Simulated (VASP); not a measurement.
# AlNi3: accuracy against cost in the k-mesh and plane-wave cutoff, part 2 of 3

How sensitive are energy and pressure of AlNi3 to the k-mesh and plane-wave cutoff? The series runs use LDA. The start is a computed cell from the Materials Project.

VASP 6.6.1; LDA, spin-polarised from a ferromagnetic start; plane waves and PAW (Al, Ni).

So far. Step 5 (K-mesh: 6 6 6): Against the run before the energy moves by +20.85 meV an atom and the pressure by +0.49 GPa, after 16 cycles in 10 s.

### Step 6. K-mesh: 8 8 8

The input, INCAR:

```
SYSTEM = AlNi3
PREC = Accurate
ENCUT = 400
EDIFF = 1E-06
NELM = 100
ISMEAR = -1
SIGMA = 0.05
LREAL = .FALSE.
ALGO = Normal
GGA = CA
NBANDS = 26
ISPIN = 2
MAGMOM = 0 1 1 1
LASPH = .TRUE.
LMAXMIX = 4
LORBIT = 11
LWAVE = .FALSE.
LCHARG = .FALSE.
KPAR = 4
ISIF = 2
```

The input, POSCAR:

```
AlNi3
1.0
    3.5230547267      0.0000000000      0.0000000000
    0.0000000000      3.5230547267      0.0000000000
    0.0000000000      0.0000000000      3.5230547267
Al Ni
1 3
Direct
    0.0000000000      0.0000000000      0.0000000000
    0.0000000000      0.5000000000      0.5000000000
    0.5000000000      0.0000000000      0.5000000000
    0.5000000000      0.5000000000      0.0000000000
```

The input, KPOINTS:

```
Automatic mesh
0
Gamma
8 8 8
0 0 0
```

PAW data sets: Al and Ni (PBE family, release 64).

Run with:

```console
$ mpirun -np 4 vasp_std
```

Log:

```text
[... set-up lines as in an earlier step ...]
 entering main loop
       N       E                     dE             d eps       ncg     rms          rms(c)
DAV:   1     0.166935964430E+03    0.16694E+03   -0.12004E+04  3720   0.135E+03
DAV:   2    -0.217308628151E+02   -0.18867E+03   -0.17624E+03  3650   0.279E+02
DAV:   3    -0.305456269856E+02   -0.88148E+01   -0.84661E+01  4142   0.802E+01
DAV:   4    -0.306899959216E+02   -0.14437E+00   -0.14422E+00  4392   0.947E+00
[...]
DAV:  16    -0.258417682292E+02   -0.85582E-05   -0.20480E-05  4368   0.785E-02    0.861E-03
DAV:  17    -0.258417695966E+02   -0.13673E-05   -0.39015E-06  3020   0.217E-02    0.350E-03
DAV:  18    -0.258417697613E+02   -0.16473E-06   -0.26002E-07  1894   0.582E-03
   1 F= -.25841770E+02 E0= -.25822265E+02  d E =-.390098E-01  mag=     0.3760
```

Elapsed: 17 s, on 4 MPI ranks of Intel Xeon Platinum 8375C at 2.90GHz (Ice Lake), shared host; peak memory 0.62 GiB.

Parts of OUTCAR (step 6):

```text
  Total       -1.9267775     -1.9267775     -1.9267775      0.0000000     -0.0000000      0.0000000
  in kB      -70.5966299    -70.5966299    -70.5966299      0.0000000     -0.0000000      0.0000000
  external PRESSURE =     -70.5966299 kB  Pullay stress =       0.0000000 kB

  FREE ENERGIE OF THE ION-ELECTRON SYSTEM (eV)
  ---------------------------------------------------
  free  energy   TOTEN  =       -25.8417697613 eV

  energy  without entropy=      -25.8027599739  energy(sigma->0) =      -25.82226487

 magnetization (x)
# of ion       s       p       d       tot
------------------------------------------
    1       -0.000  -0.004   0.000  -0.004
    2       -0.001  -0.003   0.134   0.130
    3       -0.001  -0.003   0.134   0.130
    4       -0.001  -0.003   0.134   0.130
--------------------------------------------------
tot         -0.003  -0.012   0.403   0.388

[... 2 parts as in an earlier step ...]

[... 2 further parts left out ...]
[key lines of the parts left out:]
E-fermi :   9.5331
```

Against the run before the energy moves by +0.57 meV an atom and the pressure by -0.06 GPa, after 18 cycles in 17 s.

### Step 7. K-mesh: 9 9 9

INCAR is that of step 6.

POSCAR is that of step 6.

The input, KPOINTS:

```
Automatic mesh
0
Gamma
9 9 9
0 0 0
```

Run with:

```console
$ mpirun -np 4 vasp_std
```

Log:

```text
[... set-up lines as in an earlier step ...]
 entering main loop
       N       E                     dE             d eps       ncg     rms          rms(c)
DAV:   1     0.167700949732E+03    0.16770E+03   -0.12071E+04  3712   0.137E+03
DAV:   2    -0.216662552421E+02   -0.18937E+03   -0.17627E+03  3642   0.280E+02
DAV:   3    -0.305447315722E+02   -0.88785E+01   -0.85036E+01  4104   0.806E+01
DAV:   4    -0.306887604036E+02   -0.14403E+00   -0.14387E+00  4424   0.945E+00
[...]
DAV:  11    -0.258454697647E+02    0.29394E-03   -0.17481E-04  4384   0.135E-01    0.801E-02
DAV:  12    -0.258454648031E+02    0.49616E-05   -0.21426E-05  5268   0.722E-02    0.352E-02
DAV:  13    -0.258454640247E+02    0.77848E-06   -0.31074E-06  3518   0.184E-02
   1 F= -.25845464E+02 E0= -.25825623E+02  d E =-.396821E-01  mag=     0.2449
```

Elapsed: 12 s, on 4 MPI ranks; peak memory 0.59 GiB; 46 s of CPU time.

OUTCAR, selected parts (step 7):

```text
  Total       -1.9155328     -1.9155328     -1.9155328     -0.0000000      0.0000000     -0.0000000
  in kB      -70.1846299    -70.1846299    -70.1846299     -0.0000000      0.0000000     -0.0000000
  external PRESSURE =     -70.1846299 kB  Pullay stress =       0.0000000 kB

  FREE ENERGIE OF THE ION-ELECTRON SYSTEM (eV)
  ---------------------------------------------------
  free  energy   TOTEN  =       -25.8454640247 eV

  energy  without entropy=      -25.8057819473  energy(sigma->0) =      -25.82562299

 magnetization (x)
# of ion       s       p       d       tot
------------------------------------------
    1       -0.000  -0.002   0.000  -0.002
    2       -0.001  -0.002   0.088   0.085
    3       -0.001  -0.002   0.088   0.085
    4       -0.001  -0.002   0.088   0.085
--------------------------------------------------
tot         -0.002  -0.009   0.263   0.252

[... 3 parts as in an earlier step ...]

[... 1 further part left out ...]
[key lines of the parts left out:]
E-fermi :   9.5275
```

Against the run before the energy moves by -0.84 meV an atom and the pressure by +0.04 GPa, after 13 cycles in 12 s.

### Step 8. K-mesh: 12 12 12

INCAR is that of step 7.

POSCAR is that of step 7.

The input, KPOINTS:

```
Automatic mesh
0
Gamma
12 12 12
0 0 0
```

Run with:

```console
$ mpirun -np 4 vasp_std
```

Log:

```text
[... set-up lines as in an earlier step ...]
 entering main loop
       N       E                     dE             d eps       ncg     rms          rms(c)
DAV:   1     0.167744343260E+03    0.16774E+03   -0.11972E+04  8920   0.136E+03
DAV:   2    -0.215501335913E+02   -0.18929E+03   -0.17648E+03  8756   0.279E+02
DAV:   3    -0.305423772721E+02   -0.89922E+01   -0.86097E+01  9872   0.808E+01
DAV:   4    -0.306887104634E+02   -0.14633E+00   -0.14618E+00 10530   0.957E+00
[...]
DAV:  12    -0.258446349075E+02    0.62735E-05   -0.22515E-05 12604   0.732E-02    0.381E-02
DAV:  13    -0.258446337582E+02    0.11493E-05   -0.35645E-06  8792   0.191E-02    0.193E-02
DAV:  14    -0.258446328529E+02    0.90530E-06   -0.57223E-07  6046   0.116E-02
   1 F= -.25844633E+02 E0= -.25824661E+02  d E =-.399436E-01  mag=     0.2436
```

The job ended after 27 s (4 MPI ranks; peak memory 0.78 GiB).

Parts of OUTCAR (step 8):

```text
  Total       -1.9303487     -1.9303487     -1.9303487      0.0000000     -0.0000000      0.0000000
  in kB      -70.7274800    -70.7274800    -70.7274800      0.0000000     -0.0000000      0.0000000
  external PRESSURE =     -70.7274800 kB  Pullay stress =       0.0000000 kB

  FREE ENERGIE OF THE ION-ELECTRON SYSTEM (eV)
  ---------------------------------------------------
  free  energy   TOTEN  =       -25.8446328529 eV

  energy  without entropy=      -25.8046892801  energy(sigma->0) =      -25.82466107

 magnetization (x)
# of ion       s       p       d       tot
------------------------------------------
    1       -0.000  -0.002   0.000  -0.003
    2       -0.001  -0.002   0.088   0.085
    3       -0.001  -0.002   0.088   0.085
    4       -0.001  -0.002   0.088   0.085
--------------------------------------------------
tot         -0.002  -0.009   0.263   0.252

[... 2 parts as in an earlier step ...]

[... 2 further parts left out ...]
[key lines of the parts left out:]
E-fermi :   9.5256
```

Against the run before the energy moves by +0.24 meV an atom and the pressure by -0.05 GPa, after 14 cycles in 27 s.

### Step 9. The k-mesh series as a table

This step: convergence of LDA results with the mesh; plane waves and PAW (VASP 6.6.1).

No new run; the numbers come from the runs before.

Differences are taken from the run with 12 12 12. Results of the series, by row:

```tsv
setting	status	energy less the reference (meV/atom)	pressure (GPa)	moment (μB)	SCF cycles	wall time (s)
2 2 2	converged	-45.44	-7.535	1.214	16	5
3 3 3	converged	25.42	-6.03	0.0945	16	4
4 4 4	converged	-20.82	-7.494	5.00e-4	14	6.8
6 6 6	converged	0.02896	-7.001	0.4774	16	10.4
8 8 8	converged	0.599	-7.06	0.376	18	17.2
9 9 9	converged	-0.2405	-7.018	0.2449	13	12.4
12 12 12	converged	0	-7.073	0.2436	14	27
```

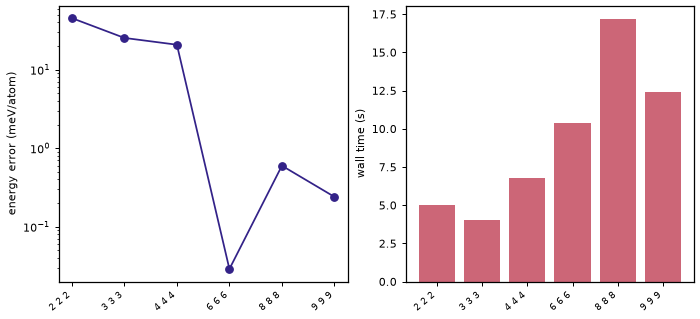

The energy error in size, against the reference run (errors under 0.01 are drawn at 0.01), and the wall time by setting.

### Step 10. Plane-wave cutoff: ENCUT = 160

This step: LDA, spin-polarised from a ferromagnetic start; plane waves and PAW (Al, Ni) (VASP 6.6.1).

The basis grows with ENCUT, and energy and stress both move with it.

Changes to INCAR since step 8:

```diff
@@ -2,3 +2,3 @@
 PREC = Accurate
-ENCUT = 400
+ENCUT = 160
 EDIFF = 1E-06
```

POSCAR is that of step 8.

The input, KPOINTS:

```
Automatic mesh
0
Gamma
6 6 6
0 0 0
```

Run with:

```console
$ mpirun -np 4 vasp_std
```

Log:

```text
[... set-up lines as in an earlier step ...]
 entering main loop
       N       E                     dE             d eps       ncg     rms          rms(c)
DAV:   1     0.608975008442E+02    0.60898E+02   -0.68999E+03  2160   0.521E+02
DAV:   2    -0.278043866314E+02   -0.88702E+02   -0.80094E+02  2106   0.143E+02
DAV:   3    -0.295304831617E+02   -0.17261E+01   -0.17125E+01  2396   0.227E+01
DAV:   4    -0.295345811811E+02   -0.40980E-02   -0.40974E-02  2254   0.110E+00
DAV:   5    -0.295345948363E+02   -0.13655E-04   -0.13655E-04  2360   0.654E-02    0.380E+01
DAV:   6    -0.234922825651E+02    0.60423E+01   -0.82697E+01  2188   0.944E+01    0.210E+01
DAV:   7    -0.167206215430E+02    0.67717E+01   -0.16290E+01  2216   0.360E+01    0.467E+00
DAV:   8    -0.166204290146E+02    0.10019E+00   -0.37891E-01  2214   0.319E+00    0.223E+00
DAV:   9    -0.166099629358E+02    0.10466E-01   -0.25938E-02  2238   0.810E-01    0.660E-01
DAV:  10    -0.166088492796E+02    0.11137E-02   -0.23146E-03  2194   0.281E-01    0.463E-01
DAV:  11    -0.166087849153E+02    0.64364E-04   -0.24139E-04  2274   0.101E-01    0.954E-02
DAV:  12    -0.166087844618E+02    0.45353E-06   -0.13805E-05  2280   0.271E-02    0.340E-02
DAV:  13    -0.166087809339E+02    0.35278E-05   -0.56258E-06  2234   0.183E-02    0.142E-02
DAV:  14    -0.166087813818E+02   -0.44782E-06   -0.61885E-07  1434   0.837E-03
   1 F= -.16608781E+02 E0= -.16597819E+02  d E =-.219252E-01  mag=    -0.0002
```

It took 4.6 s on 4 MPI ranks; peak memory 0.44 GiB; 15 s of CPU time.

Parts of OUTCAR (step 10):

```text
   ENCUT  =  160.0 eV  11.76 Ry    3.43 a.u.   3.63  3.63  3.63*2*pi/ulx,y,z

   NELECT =      33.0000    total number of electrons

 E-fermi :   9.1935

 spin component 1
 k-point     1 :       0.0000    0.0000    0.0000
  band No.  band energies     occupation
    ...
      9       7.0695      1.00000
     10       7.0695      1.00000
     11       8.0007      1.00000
     12       8.0007      1.00000
     13       9.1295      0.78253
     14       9.5994      0.00030
     15       9.5994      0.00030
     16       9.5994      0.00030
     17      10.3566      0.00000
     18      10.3566      0.00000
    ...

 k-point     2 :       0.1667    0.0000    0.0000
  band No.  band energies     occupation
    ...
     12       7.9682      1.00000
     13       8.7969      0.99964
     14       9.0312      0.96256
     15       9.0312      0.96256
     16       9.0870      0.89387
     17       9.4525      0.00559
     18      11.3247      0.00000
     19      11.3247      0.00000
     20      16.1390      0.00000
     21      16.6360      0.00000
    ...

  Total     -100.9113810   -100.9113810   -100.9113810      0.0000000      0.0000000     -0.0000000
  in kB    -3697.3670245  -3697.3670245  -3697.3670245      0.0000000      0.0000000     -0.0000000
  external PRESSURE =   -3697.3670245 kB  Pullay stress =       0.0000000 kB

 POSITION                                       TOTAL-FORCE (eV/Angst)
 -----------------------------------------------------------------------------------
      0.00000      0.00000      0.00000         0.000000      0.000000      0.000000
      0.00000      1.76153      1.76153         0.000000      0.000000      0.000000
      1.76153      0.00000      1.76153         0.000000      0.000000      0.000000
      1.76153      1.76153      0.00000         0.000000      0.000000      0.000000
 -----------------------------------------------------------------------------------
    total drift:                                0.000000      0.000000      0.000000

  FREE ENERGIE OF THE ION-ELECTRON SYSTEM (eV)
  ---------------------------------------------------
  free  energy   TOTEN  =       -16.6087813818 eV

  energy  without entropy=      -16.5868562102  energy(sigma->0) =      -16.59781880

 magnetization (x)
# of ion       s       p       d       tot
------------------------------------------
    1        0.000   0.000   0.000   0.000
    2       -0.000  -0.000  -0.000  -0.000
    3       -0.000  -0.000  -0.000  -0.000
    4       -0.000  -0.000  -0.000  -0.000
--------------------------------------------------
tot          0.000   0.000  -0.000  -0.000

[... 4 parts as in an earlier step ...]

[... 17 further parts left out ...]
```

The k-mesh is coarse for a metal.

Numbers from this step:

```yaml
irreducible_k_points: 20
free_energy_toten: -16.61 eV
energy_at_zero_smearing: -16.60 eV
fermi_energy: 9.194 eV
pressure: -369.7 GPa
```

The spin moment in the PAW sphere vanishes on all atoms.

The series starts at -4.1495 eV an atom and -369.74 GPa, after 14 cycles in 4.6 s.

### Step 11. Plane-wave cutoff: ENCUT = 200

Changes to INCAR since step 10:

```diff
@@ -2,3 +2,3 @@
 PREC = Accurate
-ENCUT = 160
+ENCUT = 200
 EDIFF = 1E-06
```

POSCAR is that of step 10.

KPOINTS is that of step 10.

Run with:

```console
$ mpirun -np 4 vasp_std
```

Log:

```text
[... set-up lines as in an earlier step ...]
 entering main loop
       N       E                     dE             d eps       ncg     rms          rms(c)
DAV:   1     0.874636311897E+02    0.87464E+02   -0.79734E+03  2144   0.695E+02
DAV:   2    -0.279094691801E+02   -0.11537E+03   -0.10646E+03  2106   0.180E+02
DAV:   3    -0.309564986261E+02   -0.30470E+01   -0.30070E+01  2474   0.353E+01
DAV:   4    -0.309760364146E+02   -0.19538E-01   -0.19531E-01  2304   0.274E+00
[...]
DAV:  15    -0.248992027470E+02   -0.47936E-05   -0.45769E-06  1932   0.243E-02    0.127E-02
DAV:  16    -0.248992040297E+02   -0.12827E-05   -0.83030E-07  1218   0.104E-02    0.782E-03
DAV:  17    -0.248992046193E+02   -0.58966E-06   -0.99909E-07  1154   0.124E-02
   1 F= -.24899205E+02 E0= -.24879787E+02  d E =-.388350E-01  mag=     0.0005
```

The job ended after 4.6 s (4 MPI ranks; peak memory 0.46 GiB).

From OUTCAR (step 11):

```text
  Total      -23.5940135    -23.5940135    -23.5940135     -0.0000000     -0.0000000      0.0000000
  in kB     -864.4785800   -864.4785800   -864.4785800     -0.0000000     -0.0000000      0.0000000
  external PRESSURE =    -864.4785800 kB  Pullay stress =       0.0000000 kB

  FREE ENERGIE OF THE ION-ELECTRON SYSTEM (eV)
  ---------------------------------------------------
  free  energy   TOTEN  =       -24.8992046193 eV

  energy  without entropy=      -24.8603695824  energy(sigma->0) =      -24.87978710

 magnetization (x)
# of ion       s       p       d       tot
------------------------------------------
    1       -0.000  -0.000   0.000  -0.000
    2       -0.000  -0.000   0.000   0.000
    3       -0.000  -0.000   0.000   0.000
    4       -0.000  -0.000   0.000   0.000
--------------------------------------------------
tot         -0.000  -0.000   0.001   0.001

[... 2 parts as in an earlier step ...]

[... 2 further parts left out ...]
[key lines of the parts left out:]
E-fermi :   9.3127
```

Against the run before the energy moves by -2070.49 meV an atom and the pressure by +283.29 GPa, after 17 cycles in 4.6 s.

### Step 12. Plane-wave cutoff: ENCUT = 240

Changes to INCAR since step 11:

```diff
@@ -2,3 +2,3 @@
 PREC = Accurate
-ENCUT = 200
+ENCUT = 240
 EDIFF = 1E-06
```

POSCAR is that of step 11.

KPOINTS is that of step 11.

Run with:

```console
$ mpirun -np 4 vasp_std
```

Log:

```text
[... set-up lines as in an earlier step ...]
 entering main loop
       N       E                     dE             d eps       ncg     rms          rms(c)
DAV:   1     0.109421909403E+03    0.10942E+03   -0.86589E+03  2192   0.849E+02
DAV:   2    -0.263149878534E+02   -0.13574E+03   -0.12532E+03  2092   0.209E+02
DAV:   3    -0.306811903033E+02   -0.43662E+01   -0.42777E+01  2428   0.471E+01
DAV:   4    -0.307262649927E+02   -0.45075E-01   -0.45057E-01  2372   0.451E+00
[...]
DAV:  14    -0.257238315497E+02   -0.76049E-05   -0.46320E-06  2136   0.313E-02    0.210E-02
DAV:  15    -0.257238342233E+02   -0.26736E-05   -0.22999E-06  1580   0.209E-02    0.111E-02
DAV:  16    -0.257238347393E+02   -0.51605E-06   -0.63203E-07  1086   0.942E-03
   1 F= -.25723835E+02 E0= -.25703263E+02  d E =-.411442E-01  mag=     0.4573
```

Run time: 5.8 s. Hardware: 4 MPI ranks; peak memory 0.45 GiB; 20 s of CPU time.

OUTCAR, selected parts (step 12):

```text
  Total       -5.9029869     -5.9029869     -5.9029869      0.0000000      0.0000000     -0.0000000
  in kB     -216.2839213   -216.2839213   -216.2839213      0.0000000      0.0000000     -0.0000000
  external PRESSURE =    -216.2839213 kB  Pullay stress =       0.0000000 kB

  FREE ENERGIE OF THE ION-ELECTRON SYSTEM (eV)
  ---------------------------------------------------
  free  energy   TOTEN  =       -25.7238347393 eV

  energy  without entropy=      -25.6826905242  energy(sigma->0) =      -25.70326263

 magnetization (x)
# of ion       s       p       d       tot
------------------------------------------
    1        0.001  -0.004   0.000  -0.004
    2       -0.001  -0.002   0.160   0.157
    3       -0.001  -0.002   0.160   0.157
    4       -0.001  -0.002   0.160   0.157
--------------------------------------------------
tot         -0.002  -0.010   0.480   0.468

[... 2 parts as in an earlier step ...]

[... 2 further parts left out ...]
[key lines of the parts left out:]
E-fermi :   9.4852
```

Against the run before the energy moves by -205.87 meV an atom and the pressure by +64.82 GPa, after 16 cycles in 5.8 s.

### Step 13. Plane-wave cutoff: ENCUT = 270

Changes to INCAR since step 12:

```diff
@@ -2,3 +2,3 @@
 PREC = Accurate
-ENCUT = 240
+ENCUT = 270
 EDIFF = 1E-06
```

POSCAR is that of step 12.

KPOINTS is that of step 12.

Run with:

```console
$ mpirun -np 4 vasp_std
```

Log:

```text
[... set-up lines as in an earlier step ...]
 entering main loop
       N       E                     dE             d eps       ncg     rms          rms(c)
DAV:   1     0.126060304586E+03    0.12606E+03   -0.93092E+03  2168   0.969E+02
DAV:   2    -0.251091939657E+02   -0.15117E+03   -0.14065E+03  2096   0.229E+02
DAV:   3    -0.305920195733E+02   -0.54828E+01   -0.53112E+01  2398   0.568E+01
DAV:   4    -0.306603992031E+02   -0.68380E-01   -0.68344E-01  2496   0.585E+00
[...]
DAV:  14    -0.258364061079E+02   -0.99586E-05   -0.71299E-06  2272   0.417E-02    0.214E-02
DAV:  15    -0.258364087945E+02   -0.26866E-05   -0.32799E-06  1756   0.256E-02    0.935E-03
DAV:  16    -0.258364091068E+02   -0.31231E-06   -0.51120E-07  1110   0.819E-03
   1 F= -.25836409E+02 E0= -.25816522E+02  d E =-.397736E-01  mag=     0.4766
```

Run time: 9.2 s. Hardware: 4 MPI ranks; peak memory 0.47 GiB; 33 s of CPU time.

From OUTCAR (step 13):

```text
  Total       -2.4599603     -2.4599603     -2.4599603     -0.0000000     -0.0000000      0.0000000
  in kB      -90.1323124    -90.1323124    -90.1323124     -0.0000000     -0.0000000      0.0000000
  external PRESSURE =     -90.1323124 kB  Pullay stress =       0.0000000 kB

 POSITION                                       TOTAL-FORCE (eV/Angst)
 -----------------------------------------------------------------------------------
      0.00000      0.00000      0.00000         0.000000      0.000000      0.000000
      0.00000      1.76153      1.76153         0.000000      0.000000      0.000000
      1.76153      0.00000      1.76153         0.000000      0.000000      0.000000
      1.76153      1.76153      0.00000         0.000000      0.000000      0.000000
 -----------------------------------------------------------------------------------
    total drift:                               -0.000000      0.000000      0.000000

  FREE ENERGIE OF THE ION-ELECTRON SYSTEM (eV)
  ---------------------------------------------------
  free  energy   TOTEN  =       -25.8364091068 eV

  energy  without entropy=      -25.7966355300  energy(sigma->0) =      -25.81652232

 magnetization (x)
# of ion       s       p       d       tot
------------------------------------------
    1        0.001  -0.005   0.000  -0.004
    2       -0.001  -0.002   0.167   0.164
    3       -0.001  -0.002   0.167   0.164
    4       -0.001  -0.002   0.167   0.164
--------------------------------------------------
tot         -0.002  -0.012   0.502   0.488

[... 1 part as in an earlier step ...]

[... 2 further parts left out ...]
[key lines of the parts left out:]
E-fermi :   9.5242
```

Against the run before the energy moves by -28.31 meV an atom and the pressure by +12.62 GPa, after 16 cycles in 9.2 s.

(Continued in part 3 of 3.)

[Lines on the potential files, build, host, timing and source positions are cut from VASP's logs without a mark.]

[Logs are printed without paths, hosts, clocks, repeated set-up lines and the standing remarks that a program may print on its own settings, such as how far it seeks lower states.]

[Hosts, paths, dates, database ids (printed as entryN), source tags and the programs' standing remarks are cut or masked in the printed files.]

[A measured line is paired with the nearest computed mode of its activity, which favours agreement.]

[In band tables of VASP the shares of atoms and orbitals are scaled to a sum of 1 inside the atoms' spheres.]
